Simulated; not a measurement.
# MnPSe₃: crystal structure

MnPSe₃ in the trigonal space group R3̄, with a = 6.134 Å and c = 18.404 Å. Cell and atoms were relaxed with PBEsol with D3(BJ) dispersion.

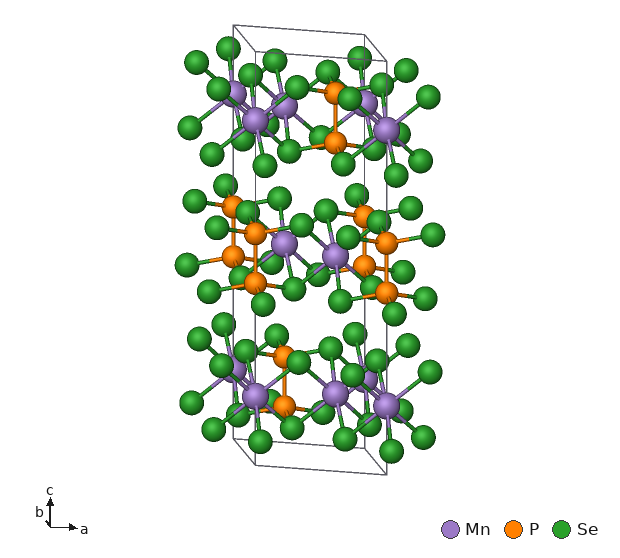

Thin lines mark the conventional cell. Atoms beyond the cell are drawn where they complete the neighbours of those inside.

Each Mn has six Se neighbours, 2.57 Å away, at the corners of a distorted octahedron. Each P has three Se and one P neighbours, 2.21–2.22 Å away, at the corners of a distorted tetrahedron. The MnSe₆ octahedra share edges with one another. Each Se is bound to two Mn and one P. The bonds drawn link the atoms into layers; none run from one layer to the next.

With 6 formula units in a cell of 599.7 Å³ the density is 5.36 g/cm³.

The run (cell relaxation, PBEsol+D3(BJ), spin-polarised, MnPSe3, 10 atoms, k-mesh 9×9×9, cutoff 420 eV) took 25 s on 1 × NVIDIA GB200 (shared by up to 2 runs) with 16 threads of Arm Neoverse V2, shared host.
